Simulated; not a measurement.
# Preparing NaGaSi2O6 (C2/c) as a host crystal, part 4 of 4

Aim: the runs on the perfect crystal NaGaSi2O6 (C2/c) that a defect calculation needs first.

Plane-wave PAW DFT, PBEsol; relaxation of the host's cell and atoms; PAW set soft_1 (the session's first sound run).

So far. Step 3 (Dielectric tensors of the host): The principal values of the electronic dielectric tensor are 3.09, 3.09 and 3.12. The principal values of the static dielectric tensor are 7.91, 7.97 and 8.47.

## Step 7: Defect free supercell relaxed from displaced atoms

This step: plane-wave PAW DFT, PBEsol; relaxation of the defect-free supercell from random displacements, a test of the host's stability; PAW set soft_1.

pristine.rattled/input.yaml

```yaml
crystal:
  lattice:
    - [4.7994392925, -4.358968134, 0.0080731487]
    - [4.7994392925, 4.358968134, 0.0080731487]
    - [-3.2362660724, 0.0, 10.0712826212]
  atoms:
    - { symbol: Na, position: [0.3001833713, 0.6998166287, 0.125] }
    - { symbol: Na, position: [0.6998166287, 0.3001833713, 0.375] }
    - { symbol: Ga, position: [0.9021128386, 0.0978871614, 0.125] }
    - { symbol: Ga, position: [0.0978871614, 0.9021128386, 0.375] }
    - { symbol: Si, position: [0.1991791802, 0.3822888168, 0.3652135993] }
    - { symbol: Si, position: [0.8008208198, 0.6177111832, 0.1347864007] }
    - { symbol: Si, position: [0.6177111832, 0.8008208198, 0.3847864007] }
    - { symbol: Si, position: [0.3822888168, 0.1991791802, 0.1152135993] }
    - { symbol: O, position: [0.6368127716, 0.6568295987, 0.4968328358] }
    - { symbol: O, position: [0.3431704013, 0.3631872284, 0.2531671642] }
    - { symbol: O, position: [0.3631872284, 0.3431704013, 0.0031671642] }
    - { symbol: O, position: [0.6568295987, 0.6368127716, 0.2468328358] }
    - { symbol: O, position: [0.3817026506, 0.9016666629, 0.3487811942] }
    - { symbol: O, position: [0.0983333371, 0.6182973494, 0.4012188058] }
    - { symbol: O, position: [0.6182973494, 0.0983333371, 0.1512188058] }
    - { symbol: O, position: [0.9016666629, 0.3817026506, 0.0987811942] }
    - { symbol: O, position: [0.9674506137, 0.8101023123, 0.1832069766] }
    - { symbol: O, position: [0.1898976877, 0.0325493863, 0.0667930234] }
    - { symbol: O, position: [0.0325493863, 0.1898976877, 0.3167930234] }
    - { symbol: O, position: [0.8101023123, 0.9674506137, 0.4332069766] }
    - { symbol: Na, position: [0.3001833713, 0.6998166287, 0.625] }
    - { symbol: Na, position: [0.6998166287, 0.3001833713, 0.875] }
    - { symbol: Ga, position: [0.9021128386, 0.0978871614, 0.625] }
    - { symbol: Ga, position: [0.0978871614, 0.9021128386, 0.875] }
    - { symbol: Si, position: [0.1991791802, 0.3822888168, 0.8652135993] }
    - { symbol: Si, position: [0.8008208198, 0.6177111832, 0.6347864007] }
    - { symbol: Si, position: [0.6177111832, 0.8008208198, 0.8847864007] }
    - { symbol: Si, position: [0.3822888168, 0.1991791802, 0.6152135993] }
    - { symbol: O, position: [0.6368127716, 0.6568295987, 0.9968328358] }
    - { symbol: O, position: [0.3431704013, 0.3631872284, 0.7531671642] }
    - { symbol: O, position: [0.3631872284, 0.3431704013, 0.5031671642] }
    - { symbol: O, position: [0.6568295987, 0.6368127716, 0.7468328358] }
    - { symbol: O, position: [0.3817026506, 0.9016666629, 0.8487811942] }
    - { symbol: O, position: [0.0983333371, 0.6182973494, 0.9012188058] }
    - { symbol: O, position: [0.6182973494, 0.0983333371, 0.6512188058] }
    - { symbol: O, position: [0.9016666629, 0.3817026506, 0.5987811942] }
    - { symbol: O, position: [0.9674506137, 0.8101023123, 0.6832069766] }
    - { symbol: O, position: [0.1898976877, 0.0325493863, 0.5667930234] }
    - { symbol: O, position: [0.0325493863, 0.1898976877, 0.8167930234] }
    - { symbol: O, position: [0.8101023123, 0.9674506137, 0.9332069766] }
basis:
  ecutwfc: 420
  xc_grid: 2
hamiltonian:
  xc: pbesol
  pseudopotentials: { kind: paw, paw: { folder: soft_1 }, xc_functional: pbe }
kpoints:
  mp_grid: { grid: [1, 1, 1] }
scf:
  occupations: { method: fermi_dirac, width: 0.01 }
  max_iter: 80
output:
  forces: true
relax:
  f_tol: 0.01
  max_steps: 120
  random_displacement: { amplitude: 0.08, seed: 9139 }
checkpoint:
  write: "../pristine.rattled.run"
  compress: false
  write_wavefunctions: false
  write_every: 100000
```

On the command line:

```console
$ dft run input.yaml --threads 4 --pin off --max-ram 15073MiB --backend cpu --events-out ev --progress --plain --runs-dir out
```

Numbers of over 12 decimals in the logs are rounded to 6 here.

Output:

```text
[...]
Crystal: 40 atoms, lattice volume = 421.622 Å³
Basis set: ecut = 420 eV, 8229 PW (Γ), exchange–correlation on 90×90×144 points (8 copies of the dense FFT grid, shifted against one another)
Bands: 172, of which v1, the nominal top of the filled ones, is band 132 counted from 1 (131 counted from 0)
Symmetry: 1 space group operations
k-points: 1
[...]
SCF iter   1: F=—  HF=-39361.085735 eV  |F-HF|=—  |Δ(HF+E_count)|=         —  Δρ=1.19e-1  dr2=4.62e1  ethr=3.10e-3  ⟨swp⟩=6.0  Hψ=734  notcnv=0  defer=5
[...]
SCF iter   9: F=-39344.774472 eV  HF=-39344.774474 eV  |F-HF|=2.41e-6  |Δ(HF+E_count)|=   1.97e-6  Δρ=1.79e-5  dr2=7.49e-7  ethr=9.47e-10  ⟨swp⟩=4.0  Hψ=531  notcnv=0
SCF 1 converged in 9 iterations: F = -39344.774472 eV  dr2 = 7.49e-7
[...]
relax step   1: F+E_penalty+E_count = -39344.77447207 eV  Δ(F+E_penalty+E_count) = +0.000e0 eV  max|allowed force component| = 5.791e0 eV/Å  Δτ_max = 0.0000 Å  (9 SCF iters, dr2 threshold 2.50e-6 eV, accepted)
[...]
relax step   2: F+E_penalty+E_count = -39346.57429426 eV  Δ(F+E_penalty+E_count) = -1.800e0 eV  max|allowed force component| = 3.367e0 eV/Å  Δτ_max = 0.0598 Å  (6 SCF iters, dr2 threshold 1.00e-4 eV, accepted)
relax step   3: F+E_penalty+E_count = -39347.75783897 eV  Δ(F+E_penalty+E_count) = -1.184e0 eV  max|allowed force component| = 2.383e-1 eV/Å  Δτ_max = 0.0815 Å  (6 SCF iters, dr2 threshold 1.00e-4 eV, accepted)
relax step   4: F+E_penalty+E_count = -39347.77461395 eV  Δ(F+E_penalty+E_count) = -1.677e-2 eV  max|allowed force component| = 3.491e-2 eV/Å  Δτ_max = 0.0371 Å  (6 SCF iters, dr2 threshold 3.55e-6 eV, accepted)
relax step   5: F+E_penalty+E_count = -39347.77593463 eV  Δ(F+E_penalty+E_count) = -1.321e-3 eV  max|allowed force component| = 1.545e-2 eV/Å  Δτ_max = 0.0098 Å  (6 SCF iters, accepted)
SCF iter   1: F=—  HF=-39347.775642 eV  |F-HF|=—  |Δ(HF+E_count)|=         —  Δρ=1.36e-4  dr2=4.16e-5  ethr=1.73e-7  ⟨swp⟩=2.0  Hψ=326  notcnv=0  defer=36
[...]
SCF iter   4: F=-39347.775976 eV  HF=-39347.775976 eV  |F-HF|=7.12e-9  |Δ(HF+E_count)|=   3.39e-7  Δρ=5.90e-6  dr2=9.59e-8  ethr=3.79e-11  ⟨swp⟩=3.0  Hψ=680  notcnv=0
SCF 6 converged in 4 iterations: F = -39347.775976 eV  dr2 = 9.59e-8
relax step   6: F+E_penalty+E_count = -39347.77597632 eV  Δ(F+E_penalty+E_count) = -4.168e-5 eV  max|allowed force component| = 1.313e-3 eV/Å  Δτ_max = 0.0013 Å  (4 SCF iters, accepted)
SCF converged after 4 iterations
Free energy (F): -39347.775976 eV
[...]
Internal energy: -39347.775976 eV  (E = F + TS)
E sigma→0 (E₀):  -39347.775976 eV
Fermi energy:    7.781978 eV
[...]
--- Forces (eV/Å), atoms counted from 1 ---
  atom   1  Na    -0.00005510    -0.00043381    -0.00001839
  atom   2  Na     0.00007286     0.00027606    -0.00010971
  atom   3  Ga    -0.00059039     0.00131794     0.00014555
  atom   4  Ga    -0.00000320    -0.00100319    -0.00000970
  atom   5  Si     0.00051625     0.00021098    -0.00080814
  atom   6  Si    -0.00031413     0.00016646     0.00060736
  atom   7  Si    -0.00045003     0.00022465     0.00073042
  atom   8  Si     0.00040696    -0.00022072    -0.00105522
  atom   9  O     -0.00050005    -0.00014808    -0.00044906
  atom  10  O      0.00038628    -0.00026336     0.00055832
  atom  11  O      0.00044529     0.00002225     0.00042424
  atom  12  O     -0.00031205    -0.00004847    -0.00068748
  atom  13  O      0.00012805    -0.00005405    -0.00020736
  atom  14  O     -0.00001701    -0.00021903     0.00012631
  atom  15  O     -0.00000226     0.00034940    -0.00004208
  atom  16  O      0.00004851     0.00009690     0.00001845
  atom  17  O     -0.00038620    -0.00027033    -0.00047011
  atom  18  O      0.00019430    -0.00067724     0.00039731
  atom  19  O      0.00028246     0.00027528     0.00045417
  atom  20  O     -0.00037942     0.00043593    -0.00062092
  atom  21  Na     0.00000233    -0.00029730     0.00001924
  atom  22  Na    -0.00003479     0.00051741     0.00013015
  atom  23  Ga    -0.00002520     0.00071030     0.00030273
  atom  24  Ga    -0.00011009    -0.00086767    -0.00048746
  atom  25  Si     0.00047004    -0.00004904    -0.00073381
  atom  26  Si    -0.00037088    -0.00019304     0.00093402
  atom  27  Si    -0.00047357     0.00016988     0.00071605
  atom  28  Si     0.00060218     0.00008603    -0.00090193
  atom  29  O     -0.00049746    -0.00014217    -0.00007837
  atom  30  O      0.00035441    -0.00021453     0.00061751
  atom  31  O      0.00044351     0.00015192     0.00042206
  atom  32  O     -0.00045481     0.00014223    -0.00045941
  atom  33  O     -0.00010602     0.00016997    -0.00007115
  atom  34  O      0.00005519    -0.00012275     0.00003229
  atom  35  O      0.00014704    -0.00008145     0.00020608
  atom  36  O      0.00016834     0.00024608     0.00006961
  atom  37  O     -0.00022053    -0.00040395    -0.00019563
  atom  38  O     -0.00008874    -0.00028015     0.00055465
  atom  39  O      0.00030576     0.00030253     0.00046072
  atom  40  O     -0.00001454     0.00031528    -0.00035806
  max |Σ_I F_I| component: 3.77e-4 eV/Å
--- Relaxed structure (6 steps of the walk, 6 accepted, 0 SCFs on fresh bases) ---
  F+E_penalty+E_count = -39347.77597632 eV   max|allowed force component| = 1.313e-3 eV/Å
  atoms:
    - { symbol: Na, position: [0.301443, 0.698604, 0.125015] }
    - { symbol: Na, position: [0.699809, 0.300233, 0.375014] }
    - { symbol: Ga, position: [0.902673, 0.097374, 0.125012] }
    - { symbol: Ga, position: [0.098586, 0.901455, 0.375014] }
    - { symbol: Si, position: [0.199448, 0.381450, 0.363064] }
    - { symbol: Si, position: [0.801807, 0.617376, 0.136962] }
    - { symbol: Si, position: [0.618593, 0.800592, 0.386962] }
    - { symbol: Si, position: [0.382666, 0.198242, 0.113067] }
    - { symbol: O, position: [0.637090, 0.658451, 0.499862] }
    - { symbol: O, position: [0.341588, 0.362959, 0.250162] }
    - { symbol: O, position: [0.364165, 0.340379, 0.000162] }
    - { symbol: O, position: [0.659663, 0.635880, 0.249863] }
    - { symbol: O, position: [0.382285, 0.899409, 0.349621] }
    - { symbol: O, position: [0.100625, 0.617756, 0.400406] }
    - { symbol: O, position: [0.618972, 0.099419, 0.150410] }
    - { symbol: O, position: [0.900624, 0.381070, 0.099618] }
    - { symbol: O, position: [0.967672, 0.810637, 0.184345] }
    - { symbol: O, position: [0.189403, 0.032381, 0.065682] }
    - { symbol: O, position: [0.033586, 0.188189, 0.315680] }
    - { symbol: O, position: [0.811853, 0.966456, 0.434346] }
    - { symbol: Na, position: [0.301442, 0.698593, 0.625013] }
    - { symbol: Na, position: [0.699814, 0.300222, 0.875010] }
    - { symbol: Ga, position: [0.902663, 0.097376, 0.625012] }
    - { symbol: Ga, position: [0.098593, 0.901452, 0.875016] }
    - { symbol: Si, position: [0.199449, 0.381450, 0.863064] }
    - { symbol: Si, position: [0.801805, 0.617378, 0.636959] }
    - { symbol: Si, position: [0.618597, 0.800585, 0.886960] }
    - { symbol: Si, position: [0.382660, 0.198237, 0.613064] }
    - { symbol: O, position: [0.637097, 0.658443, 0.999860] }
    - { symbol: O, position: [0.341585, 0.362956, 0.750160] }
    - { symbol: O, position: [0.364164, 0.340378, 0.500162] }
    - { symbol: O, position: [0.659667, 0.635873, 0.749861] }
    - { symbol: O, position: [0.382290, 0.899403, 0.849619] }
    - { symbol: O, position: [0.100630, 0.617756, 0.900410] }
    - { symbol: O, position: [0.618965, 0.099417, 0.650406] }
    - { symbol: O, position: [0.900620, 0.381069, 0.599614] }
    - { symbol: O, position: [0.967668, 0.810639, 0.684344] }
    - { symbol: O, position: [0.189402, 0.032375, 0.565679] }
    - { symbol: O, position: [0.033587, 0.188188, 0.815680] }
    - { symbol: O, position: [0.811854, 0.966451, 0.934344] }
```

Run time: 10 s. Hardware: 4 threads of Arm Neoverse V1, shared host; peak memory 0.57 GiB; 37 s of CPU time.

The steps of the relaxation:

```csv
step,energy less that of the first step (eV),largest force component (eV/Å)
1,0.0000,5.7913
2,-1.7998,3.3671
3,-2.9834,0.2383
4,-3.0001,0.0349
5,-3.0015,0.0154
6,-3.0015,0.0013
```

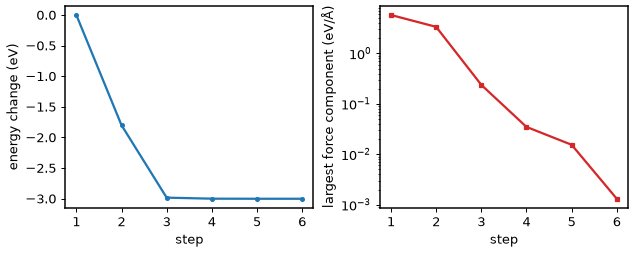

Energy and largest force along the relaxation.

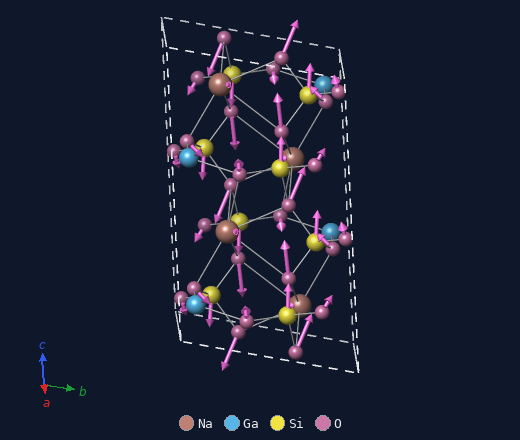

Displacements in the relaxation from the typed sites, exaggerated, the mean shift taken out; the longest in the cell stands for 0.03 Å. Some periodic images of atoms are drawn too.

The atoms that moved most (Å, from the sites as typed, ahead of the random displacement, the mean shift of all atoms taken out):

```csv
atom,dx,dy,dz,length
O30,0.001,0.011,-0.030,0.032
O10,0.001,0.011,-0.030,0.032
O31,0.001,-0.011,-0.030,0.032
O11,0.001,-0.011,-0.030,0.032
O32,-0.001,-0.011,0.030,0.032
O9,-0.001,0.011,0.030,0.032
O12,-0.001,-0.011,0.030,0.032
O29,-0.001,0.011,0.030,0.032
```

Final coordinates:

```xyz
40
Lattice="4.7994 -4.3590 0.0081 4.7994 4.3590 0.0081 -3.2363 0.0000 10.0713" Properties=species:S:1:pos:R:3 pbc="T T T"
Na    4.3951    1.7312    1.2671
Na    3.5860   -1.7417    3.7849
Ga    4.3951   -3.5103    1.2671
Ga    3.5860    3.4997    3.7849
Si    1.6130    0.7933    3.6612
Si    6.3680   -0.8039    1.3908
Si    5.5590    0.7933    3.9087
Si    2.4221   -0.8039    1.1434
O     4.6002    0.0931    5.0447
O     2.5718    0.0932    2.5251
O     3.3809   -0.1037    0.0073
O     5.4093   -0.1037    2.5269
O     5.0199    2.2541    3.5315
O     2.1520    2.2542    4.0384
O     2.9611   -2.2647    1.5206
O     5.8290   -2.2647    1.0136
O     7.9383   -0.6845    1.8709
O     0.8519   -0.6845    0.6633
O     0.0428    0.6739    3.1811
O     7.1292    0.6739    4.3888
Na    2.7769    1.7312    6.3028
Na    1.9678   -1.7418    8.8205
Ga    2.7769   -3.5102    6.3027
Ga    1.9679    3.4996    8.8206
Si   -0.0051    0.7933    8.6969
Si    4.7499   -0.8039    6.4265
Si    3.9408    0.7933    8.9443
Si    0.8039   -0.8039    6.1790
O     2.9821    0.0930   10.0803
O     0.9537    0.0932    7.5608
O     1.7628   -0.1037    5.0430
O     3.7911   -0.1037    7.5625
O     3.4018    2.2541    8.5671
O     0.5339    2.2541    9.0741
O     1.3429   -2.2647    6.5562
O     4.2109   -2.2647    6.0492
O     6.3202   -0.6845    6.9066
O    -0.7663   -0.6845    5.6989
O    -1.5754    0.6739    8.2167
O     5.5111    0.6739    9.4244
```

The relaxation ends 75 meV an atom lower than the displaced start, with a largest force component of 0.0013 eV/Å.

## Step 8: Summary of results

```yaml
primitive_cell_vectors_lengths: 6.483, 6.483, 5.289 Å
electronic_dielectric_constant: principal values (3.09, 3.09, 3.12)
static_dielectric_constant: principal values (7.91, 7.97, 8.47)
gap_on_the_k_mesh_of_the_response_run_pbesol: 4.40 eV
supercell_relaxed_in_its_symmetry_less_the_displaced_and_relaxed_one: 0.000 eV
energy_an_atom_at_the_zone_centre_alone_less_that_on_the_dense_mesh: 0.008 eV
```

What this shows: Step 6: From the first step to the last the energy fell by 0.019 eV, and the largest move was 0.032 Å (O31 and 7 other atoms alike). Step 7: The energy fell by 3.002 eV from the randomly displaced start; against the sites as typed, O30 ends farthest off, by 0.03 Å, once the mean shift is taken out. The displaced cell ends within 0.01 eV of the symmetric one relaxed in its symmetry, so no lower structure shows in this supercell. The k-mesh can miss the band edges, so this gap is an upper bound at this level. All at zero temperature.

[Logs are printed without paths, hosts, clocks, repeated set-up lines and the standing remarks that a program may print on its own settings, such as how far it seeks lower states.]

[Hosts, paths, dates, database ids (printed as entryN), source tags and the programs' standing remarks are cut or masked in the printed files.]

[Runs of the host that timed out are not shown.]

[For some hosts the program warned that the k-mesh of the response run may be too coarse for force constants and the static dielectric constant; such warnings are not always shown.]
